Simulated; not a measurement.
**TiTe2: how the settings move a single-point run**

Aim: see which settings change the result for TiTe2, by how much, and at what cost.

Method: reference: DFT, r2SCAN, plane waves, PAW.

4 further runs of the same task are left out: 1 for a known fault of the program, 3 that didn't finish.

## Step 1: The starting structure

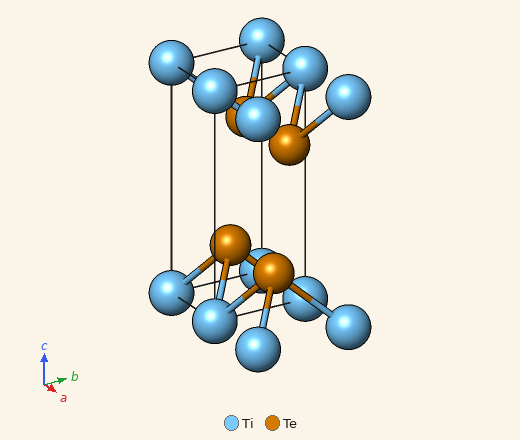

Start, viewed slightly off an axis; titanium blue, tellurium orange. 2×1×1 cells are drawn. Atoms on the faces are drawn again on the opposite ones.

Structure file:

```cif
data_structure
_symmetry_space_group_name_H-M 'P 1'
_symmetry_Int_Tables_number 1
_cell_length_a 3.7904
_cell_length_b 3.7904
_cell_length_c 6.5559
_cell_angle_alpha 90.000
_cell_angle_beta 90.000
_cell_angle_gamma 120.000
_cell_volume 81.57
loop_
_atom_site_label
_atom_site_type_symbol
_atom_site_fract_x
_atom_site_fract_y
_atom_site_fract_z
_atom_site_occupancy
Ti1 Ti 0.00000 0.00000 0.00000 1
Te1 Te 0.66667 0.33333 0.25780 1
Te2 Te 0.33333 0.66667 0.74220 1
```

## Step 2: Baseline

Input file input.yaml:

```yaml
crystal:
  lattice:
    - [3.7903815437, 0.0, 0.0]
    - [-1.8951907719, 3.2825667069, 0.0]
    - [0.0, 0.0, 6.5558879831]
  atoms:
    - { symbol: Ti, position: [0.0, 0.0, 0.0] }
    - { symbol: Te, position: [0.6666666667, 0.3333333333, 0.2577957668] }
    - { symbol: Te, position: [0.3333333333, 0.6666666667, 0.7422042332] }
kpoints:
  mp_grid: { grid: [6, 6, 4] }
hamiltonian:
  xc: r2scan
scf:
  occupations: { method: fermi_dirac, width: 0.02 }
  n_extra_bands: 4
output:
  forces: true
  stress: true
  eigenvalues: true
```

Launch:

```console
dft run input.yaml --threads 4 --pin off --max-ram 3686MiB --backend cpu --events-out ev --progress --plain --runs-dir out
```

What it wrote, shortened:

```text
Warning: RAYON_NUM_THREADS=4 ignored (pool sized by the plan → 4); use --threads N
scf.n_extra_bands = 4 over 22 filled bands (N_el = 44.0): the run solves 26 bands
[...]
Pseudopotentials: kind: paw
Pseudopotential: Ti, paw, valence charge 12, recommended cutoff 500 eV (meta_gga), Ti.paw
Pseudopotential: Te, paw, valence charge 16, recommended cutoff 500 eV (meta_gga), Te.paw
Functional definition: r2SCAN
[...]
Crystal: 3 atoms, lattice volume = 81.570 Å³
Basis set: ecut = 500 eV, 2027 PW (Γ), exchange–correlation on 120×120×192 points (64 copies of the dense FFT grid, shifted against one another)
Bands: 26, of which v1, the nominal top of the filled ones, is band 22 counted from 1 (21 counted from 0)
Symmetry: 12 space group operations
Space group: P-3m1 (ITA 164), of the structure as read, at distance tolerance 4.3e-5 Å
k-points: 24 of 144
[...]
SCF iter   1: F=—  HF=-16496.524287 eV  |F-HF|=—  |Δ(HF+E_count)|=         —  Δρ=2.13e-2  dr2=7.83e-1  dr2_τ=2.33e-2  ethr=1.77e-3  ⟨swp⟩=6.4  Hψ=2859  notcnv=0
[...]
SCF iter   9: F=-16496.492607 eV  HF=-16496.492607 eV  |F-HF|=4.07e-8  |Δ(HF+E_count)|=   3.51e-9  Δρ=5.30e-6  dr2=4.96e-8  dr2_τ=2.66e-10  ethr=2.27e-10  ⟨swp⟩=4.0  Hψ=1953  notcnv=0
[...]
SCF converged after 9 iterations
Free energy (F): -16496.492607 eV
[...]
E sigma→0 (E₀):  -16496.490973 eV
Entropy (-TS):   -0.003268 eV (-1.089 meV/atom)
Fermi energy:    9.998828 eV
[...]
--- Forces (eV/Å), atoms counted from 1 ---
  atom   1  Ti     0.00000000    -0.00000000     0.00000000
  atom   2  Te     0.00000000     0.00000000    -0.04629321
  atom   3  Te    -0.00000000    -0.00000000     0.04629321
[...]
--- Stress (GPa, compression-positive) ---
        0.911360      -0.000000       0.000000
       -0.000000       0.911360       0.000000
        0.000000       0.000000       0.996315
  P = ⅓ Tr σ = 0.9397 GPa (9.397 kbar)
--- Band table (eV; the first three rows and the last of 24) ---
  k-point 0: bands = ["-50.0817", "-27.4180", "-27.4180", "-27.4097", "-27.4097", "-27.3863", "-27.3863", "-27.3847", "-27.3847", "-27.3748", "-27.3727", "-25.2577", "-25.2577", "-25.2398", "-2.9401", "-1.4070", "4.5896", "8.0173", "8.0173", "10.3420", "10.3832", "10.3832", "10.4678", [...]
[...]
```

Run time: 4.7 s. Hardware: 4 threads of Arm Neoverse N1, shared host; peak memory 0.66 GiB.

## Step 3: Changing settings: occupations.method gaussian, occupations.width 0.001

input.yaml, as its differences from that of step 2:

```diff
@@ -14,3 +14,3 @@
 scf:
-  occupations: { method: fermi_dirac, width: 0.02 }
+  occupations: { method: gaussian, width: 0.001 }
   n_extra_bands: 4
```

Launch:

```console
dft run input.yaml --threads 4 --pin off --max-ram 3686MiB --backend cpu --events-out ev --progress --plain --runs-dir out
```

What it wrote, shortened:

```text
Warning: RAYON_NUM_THREADS=4 ignored (pool sized by the plan → 4); use --threads N
scf.n_extra_bands = 4 over 22 filled bands (N_el = 44.0): the run solves 26 bands
[...]
[... 4 set-up lines as earlier in the session ...]
[...]
Crystal: 3 atoms, lattice volume = 81.570 Å³
Basis set: ecut = 500 eV, 2027 PW (Γ), exchange–correlation on 120×120×192 points (64 copies of the dense FFT grid, shifted against one another)
Bands: 26, of which v1, the nominal top of the filled ones, is band 22 counted from 1 (21 counted from 0)
[... 2 set-up lines as earlier in the session ...]
k-points: 24 of 144
[...]
SCF iter   1: F=—  HF=-16496.522158 eV  |F-HF|=—  |Δ(HF+E_count)|=         —  Δρ=2.12e-2  dr2=7.73e-1  dr2_τ=2.31e-2  ethr=1.77e-3  ⟨swp⟩=6.5  Hψ=2866  notcnv=0
[...]
SCF iter  13: F=-16496.489957 eV  HF=-16496.489957 eV  |F-HF|=2.61e-8  |Δ(HF+E_count)|=   2.73e-7  Δρ=2.57e-6  dr2=4.40e-9  dr2_τ=6.05e-8  ethr=2.27e-10  ⟨swp⟩=4.5  Hψ=2146  notcnv=0
[...]
SCF converged after 13 iterations
[...]
Free energy (F): -16496.489957 eV
[...]
E sigma→0 (E₀):  -16496.489935 eV
Entropy (-TS):   -0.000045 eV (-0.015 meV/atom)
Fermi energy:    9.992566 eV
[...]
--- Forces (eV/Å), atoms counted from 1 ---
  atom   1  Ti    -0.00000000     0.00000000     0.00000000
  atom   2  Te     0.00000000     0.00000000    -0.04620788
  atom   3  Te    -0.00000000    -0.00000000     0.04620788
[...]
--- Stress (GPa, compression-positive) ---
        0.903259      -0.000000       0.000000
       -0.000000       0.903259       0.000000
        0.000000       0.000000       0.994982
  P = ⅓ Tr σ = 0.9338 GPa (9.338 kbar)
--- Band table (eV; the first three rows and the last of 24) ---
[... band rows left out ...]
[...]
```

Run time: 14 s. Hardware: 4 threads of Arm Neoverse N1, shared host; peak memory 0.65 GiB.

Changing the smearing leaves the energy as it was (+0.3 meV/atom). Cost: 13 SCF cycles against 9, 14 s against 4.7 s.

## Step 4: Variant: ecutwfc 200

input.yaml, as its differences from that of step 2:

```diff
@@ -20 +20,3 @@
   eigenvalues: true
+basis:
+  ecutwfc: 200
```

Launch:

```console
dft run input.yaml --threads 4 --pin off --max-ram 3686MiB --backend cpu --events-out ev --progress --plain --runs-dir out
```

What it wrote, shortened:

```text
Warning: basis.ecutwfc = 200 eV is below the records' recommended 500 eV, and the density's cutoff is lower with it unless basis.ecutrho_ratio is high enough to keep the records' density cutoff: compare with a run at a higher cutoff
Warning: RAYON_NUM_THREADS=4 ignored (pool sized by the plan → 4); use --threads N
scf.n_extra_bands = 4 over 22 filled bands (N_el = 44.0): the run solves 26 bands
[...]
[... 4 set-up lines as earlier in the session ...]
[...]
Crystal: 3 atoms, lattice volume = 81.570 Å³
Basis set: ecut = 200 eV, 549 PW (Γ), exchange–correlation on 72×72×128 points (64 copies of the dense FFT grid, shifted against one another)
Bands: 26, of which v1, the nominal top of the filled ones, is band 22 counted from 1 (21 counted from 0)
[... 2 set-up lines as earlier in the session ...]
k-points: 24 of 144
[...]
SCF iter   1: F=—  HF=-16477.047449 eV  |F-HF|=—  |Δ(HF+E_count)|=         —  Δρ=8.11e-2  dr2=5.16e0  dr2_τ=4.55e-1  ethr=1.77e-3  ⟨swp⟩=6.1  Hψ=2608  notcnv=0
[...]
SCF iter   8: F=-16475.160430 eV  HF=-16475.160430 eV  |F-HF|=4.70e-8  |Δ(HF+E_count)|=   6.73e-8  Δρ=9.90e-6  dr2=8.97e-8  dr2_τ=2.56e-9  ethr=2.27e-10  ⟨swp⟩=2.5  Hψ=2450  notcnv=0
[...]
SCF converged after 8 iterations
Free energy (F): -16475.160430 eV
[...]
E sigma→0 (E₀):  -16475.159309 eV
Entropy (-TS):   -0.002243 eV (-0.748 meV/atom)
Fermi energy:    9.931998 eV
[...]
--- Forces (eV/Å), atoms counted from 1 ---
  atom   1  Ti     0.00000000    -0.00000000     0.00000000
  atom   2  Te     0.00000000     0.00000000    -0.44596764
  atom   3  Te    -0.00000000    -0.00000000     0.44596764
[...]
--- Stress (GPa, compression-positive) ---
       -1.824425      -0.000000       0.000000
        0.000000      -1.824425       0.000000
        0.000000       0.000000      -2.113757
  P = ⅓ Tr σ = -1.9209 GPa (-19.209 kbar)
--- Band table (eV; the first three rows and the last of 24) ---
[... band rows left out ...]
[...]
```

Wall time 1.7 s (4 threads of Arm Neoverse N1, shared host); peak memory 0.42 GiB.

Changing the cutoff moves the energy by +7.11 eV/atom, and the pressure goes from 0.9 to -1.9 GPa and the largest force goes from 0.05 to 0.45 eV/Å. The lower cutoff gives the higher energy: the smaller basis describes the state less well. The log warns that the cutoff is under what these potentials recommend, so the shift is basis error. Cost: 8 SCF cycles against 9, 1.7 s against 4.7 s.

## Step 5: Variant: ecutwfc 750

input.yaml, as its differences from that of step 2:

```diff
@@ -20 +20,3 @@
   eigenvalues: true
+basis:
+  ecutwfc: 750
```

Launch:

```console
dft run input.yaml --threads 4 --pin off --max-ram 3686MiB --backend cpu --events-out ev --progress --plain --runs-dir out
```

What it wrote, shortened:

```text
Warning: RAYON_NUM_THREADS=4 ignored (pool sized by the plan → 4); use --threads N
scf.n_extra_bands = 4 over 22 filled bands (N_el = 44.0): the run solves 26 bands
[...]
[... 4 set-up lines as earlier in the session ...]
[...]
Crystal: 3 atoms, lattice volume = 81.570 Å³
Basis set: ecut = 750 eV, 3839 PW (Γ), exchange–correlation on 144×144×240 points (64 copies of the dense FFT grid, shifted against one another)
Bands: 26, of which v1, the nominal top of the filled ones, is band 22 counted from 1 (21 counted from 0)
[... 2 set-up lines as earlier in the session ...]
k-points: 24 of 144
[...]
SCF iter   1: F=—  HF=-16496.529385 eV  |F-HF|=—  |Δ(HF+E_count)|=         —  Δρ=2.14e-2  dr2=7.82e-1  dr2_τ=2.26e-2  ethr=1.77e-3  ⟨swp⟩=6.5  Hψ=2886  notcnv=0
[...]
SCF iter   9: F=-16496.497160 eV  HF=-16496.497160 eV  |F-HF|=5.91e-8  |Δ(HF+E_count)|=   3.31e-9  Δρ=6.38e-6  dr2=7.14e-8  dr2_τ=3.97e-10  ethr=2.27e-10  ⟨swp⟩=4.6  Hψ=2143  notcnv=0
[...]
SCF converged after 9 iterations
Free energy (F): -16496.497160 eV
[...]
E sigma→0 (E₀):  -16496.495526 eV
Entropy (-TS):   -0.003268 eV (-1.089 meV/atom)
Fermi energy:    9.998317 eV
[...]
--- Forces (eV/Å), atoms counted from 1 ---
  atom   1  Ti     0.00000000     0.00000000     0.00000000
  atom   2  Te     0.00000000     0.00000000    -0.04614279
  atom   3  Te    -0.00000000    -0.00000000     0.04614279
[...]
--- Stress (GPa, compression-positive) ---
        0.908245      -0.000000       0.000000
       -0.000000       0.908245       0.000000
        0.000000       0.000000       0.992296
  P = ⅓ Tr σ = 0.9363 GPa (9.363 kbar)
--- Band table (eV; the first three rows and the last of 24) ---
[... band rows left out ...]
[...]
```

Run time: 7.1 s. Hardware: 4 threads of Arm Neoverse N1, shared host; peak memory 0.86 GiB.

Changing the cutoff moves the energy by -1.5 meV/atom. More plane waves (750 against 500 eV) lower the energy, so the reference carries about that much basis error. Cost: 7.1 s against 4.7 s.

## Step 6: Changed: occupations.method methfessel_paxton, occupations.width 0.5

input.yaml, as its differences from that of step 2:

```diff
@@ -14,3 +14,3 @@
 scf:
-  occupations: { method: fermi_dirac, width: 0.02 }
+  occupations: { method: methfessel_paxton, width: 0.5 }
   n_extra_bands: 4
```

Launch:

```console
dft run input.yaml --threads 4 --pin off --max-ram 3686MiB --backend cpu --events-out ev --progress --plain --runs-dir out
```

What it wrote, shortened:

```text
Warning: RAYON_NUM_THREADS=4 ignored (pool sized by the plan → 4); use --threads N
scf.n_extra_bands = 4 over 22 filled bands (N_el = 44.0): the run solves 26 bands
[...]
[... 4 set-up lines as earlier in the session ...]
[...]
Crystal: 3 atoms, lattice volume = 81.570 Å³
Basis set: ecut = 500 eV, 2027 PW (Γ), exchange–correlation on 120×120×192 points (64 copies of the dense FFT grid, shifted against one another)
Bands: 26, of which v1, the nominal top of the filled ones, is band 22 counted from 1 (21 counted from 0)
[... 2 set-up lines as earlier in the session ...]
k-points: 24 of 144
[...]
Free energy (F): -16496.488953 eV
[...]
E sigma→0 (E₀):  -16496.495458 eV
Entropy (-TS):   0.026020 eV (8.673 meV/atom)
Fermi energy:    9.985854 eV
Step filling:    the computed levels leave a gap of 0.0006 eV = 0.0 smearing widths at the electron count; against every level under it full and every level over it empty, smearing changes F+E_penalty+E_count by +0.969 meV and its σ→0 estimate by -5.536 meV
[...]
--- Forces (eV/Å), atoms counted from 1 ---
  atom   1  Ti     0.00000000     0.00000000     0.00000000
  atom   2  Te     0.00000000     0.00000000    -0.04638950
  atom   3  Te    -0.00000000    -0.00000000     0.04638950
[...]
--- Stress (GPa, compression-positive) ---
        0.829441       0.000000       0.000000
       -0.000000       0.829441       0.000000
        0.000000       0.000000       1.051916
  P = ⅓ Tr σ = 0.9036 GPa (9.036 kbar)
--- Band table (eV; the first three rows and the last of 24) ---
[... band rows left out ...]
[...]
```

Wall time 4.4 s (4 threads of Arm Neoverse N1, shared host); peak memory 0.66 GiB.

Changing the smearing moves the energy by -1.5 meV/atom (σ→0 values). Cost: 8 SCF cycles against 9.

## Step 7: Variant: ecutwfc 350

input.yaml, as its differences from that of step 2:

```diff
@@ -20 +20,3 @@
   eigenvalues: true
+basis:
+  ecutwfc: 350
```

Launch:

```console
dft run input.yaml --threads 4 --pin off --max-ram 3686MiB --backend cpu --events-out ev --progress --plain --runs-dir out
```

What it wrote, shortened:

```text
Warning: basis.ecutwfc = 350 eV is below the records' recommended 500 eV, and the density's cutoff is lower with it unless basis.ecutrho_ratio is high enough to keep the records' density cutoff: compare with a run at a higher cutoff
Warning: RAYON_NUM_THREADS=4 ignored (pool sized by the plan → 4); use --threads N
scf.n_extra_bands = 4 over 22 filled bands (N_el = 44.0): the run solves 26 bands
[...]
[... 4 set-up lines as earlier in the session ...]
[...]
Crystal: 3 atoms, lattice volume = 81.570 Å³
Basis set: ecut = 350 eV, 1215 PW (Γ), exchange–correlation on 96×96×180 points (64 copies of the dense FFT grid, shifted against one another)
Bands: 26, of which v1, the nominal top of the filled ones, is band 22 counted from 1 (21 counted from 0)
[... 2 set-up lines as earlier in the session ...]
k-points: 24 of 144
[...]
SCF iter   1: F=—  HF=-16496.505310 eV  |F-HF|=—  |Δ(HF+E_count)|=         —  Δρ=2.14e-2  dr2=7.85e-1  dr2_τ=2.41e-2  ethr=1.77e-3  ⟨swp⟩=6.3  Hψ=2838  notcnv=0
[...]
SCF iter   9: F=-16496.472955 eV  HF=-16496.472955 eV  |F-HF|=4.81e-8  |Δ(HF+E_count)|=  7.35e-10  Δρ=5.73e-6  dr2=5.88e-8  dr2_τ=3.49e-10  ethr=2.27e-10  ⟨swp⟩=4.0  Hψ=1920  notcnv=0
[...]
SCF converged after 9 iterations
Free energy (F): -16496.472955 eV
[...]
E sigma→0 (E₀):  -16496.471323 eV
Entropy (-TS):   -0.003265 eV (-1.088 meV/atom)
Fermi energy:    9.999163 eV
[...]
--- Forces (eV/Å), atoms counted from 1 ---
  atom   1  Ti     0.00000000    -0.00000000     0.00000000
  atom   2  Te     0.00000000     0.00000000    -0.04720827
  atom   3  Te    -0.00000000    -0.00000000     0.04720827
[...]
--- Stress (GPa, compression-positive) ---
        0.900027      -0.000000       0.000000
       -0.000000       0.900027       0.000000
        0.000000       0.000000       0.990643
  P = ⅓ Tr σ = 0.9302 GPa (9.302 kbar)
--- Band table (eV; the first three rows and the last of 24) ---
[... band rows left out ...]
[...]
```

It took 3.1 s on 4 threads of Arm Neoverse N1, shared host; peak memory 0.53 GiB.

Changing the cutoff moves the energy by +6.6 meV/atom. The lower cutoff gives the higher energy: the smaller basis describes the state less well. The log warns that the cutoff is under what these potentials recommend, so the shift is basis error. Cost: 3.1 s against 4.7 s.

## Step 8: Variant: xc_grid 3

input.yaml, as its differences from that of step 2:

```diff
@@ -20 +20,3 @@
   eigenvalues: true
+basis:
+  xc_grid: 3
```

Launch:

```console
dft run input.yaml --threads 4 --pin off --max-ram 3686MiB --backend cpu --events-out ev --progress --plain --runs-dir out
```

What it wrote, shortened:

```text
Warning: RAYON_NUM_THREADS=4 ignored (pool sized by the plan → 4); use --threads N
scf.n_extra_bands = 4 over 22 filled bands (N_el = 44.0): the run solves 26 bands
[...]
[... 4 set-up lines as earlier in the session ...]
[...]
Crystal: 3 atoms, lattice volume = 81.570 Å³
Basis set: ecut = 500 eV, 2027 PW (Γ), exchange–correlation on 90×90×144 points (27 copies of the dense FFT grid, shifted against one another)
Bands: 26, of which v1, the nominal top of the filled ones, is band 22 counted from 1 (21 counted from 0)
[... 2 set-up lines as earlier in the session ...]
k-points: 24 of 144
[...]
SCF iter   1: F=—  HF=-16496.524293 eV  |F-HF|=—  |Δ(HF+E_count)|=         —  Δρ=2.13e-2  dr2=7.83e-1  dr2_τ=2.33e-2  ethr=1.77e-3  ⟨swp⟩=6.4  Hψ=2859  notcnv=0
[...]
SCF iter   9: F=-16496.492613 eV  HF=-16496.492613 eV  |F-HF|=4.06e-8  |Δ(HF+E_count)|=   3.53e-9  Δρ=5.30e-6  dr2=4.96e-8  dr2_τ=2.65e-10  ethr=2.27e-10  ⟨swp⟩=4.0  Hψ=1953  notcnv=0
[...]
SCF converged after 9 iterations
Free energy (F): -16496.492613 eV
[...]
E sigma→0 (E₀):  -16496.490979 eV
Entropy (-TS):   -0.003268 eV (-1.089 meV/atom)
Fermi energy:    9.998829 eV
[...]
--- Forces (eV/Å), atoms counted from 1 ---
  atom   1  Ti     0.00000000     0.00000000     0.00000000
  atom   2  Te     0.00000000     0.00000000    -0.04629327
  atom   3  Te    -0.00000000    -0.00000000     0.04629327
[...]
--- Stress (GPa, compression-positive) ---
        0.911348      -0.000000       0.000000
       -0.000000       0.911348       0.000000
        0.000000       0.000000       0.996474
  P = ⅓ Tr σ = 0.9397 GPa (9.397 kbar)
--- Band table (eV; the first three rows and the last of 24) ---
[... band rows left out ...]
[...]
```

Wall time 4.2 s (4 threads of Arm Neoverse N1, shared host); peak memory 0.56 GiB.

Changing the numerical grids hardly moves the energy: 0.0 meV/atom.

## Step 9: Side by side

```tsv
run	ending	energy change	pressure (GPa)	gap (eV)	force (eV/Å)	cycles	time
reference	converged	0	0.9	0.00	0.05	9	4.7 s
1: occupations.method gaussian, occupations.width 0.001	converged	+0.3 meV/atom (σ→0)	0.9	0.00	0.05	13	14 s
2: ecutwfc 200	converged	+7.11 eV/atom	-1.9	0.00	0.45	8	1.7 s
3: ecutwfc 750	converged	-1.5 meV/atom	0.9	0.00	0.05	9	7.1 s
4: occupations.method methfessel_paxton, occupations.width 0.5	converged	-1.5 meV/atom (σ→0)	0.9	0.00	0.05	8	4.4 s
5: ecutwfc 350	converged	+6.6 meV/atom	0.9	0.00	0.05	9	3.1 s
6: xc_grid 3	converged	0.0 meV/atom	0.9	0.00	0.05	9	4.2 s
```

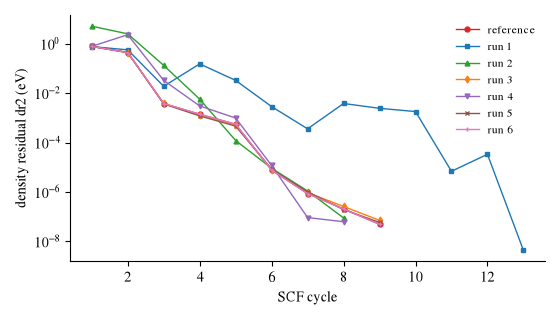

Residual by cycle in the longest SCF loop of each run; runs are numbered as in the table.

What this shows: Runs 2 and 5 ran under the cutoff that the potentials recommend, as the log warns, so basis error is mixed into their values, and swamps them where the cutoff is far short. Of the variants the dearest is «occupations.method gaussian, occupations.width 0.001» (14 s), the cheapest «ecutwfc 200» (1.7 s), on a shared host. The reference has no spin polarisation; with Ti present, a magnetic state may lie lower.
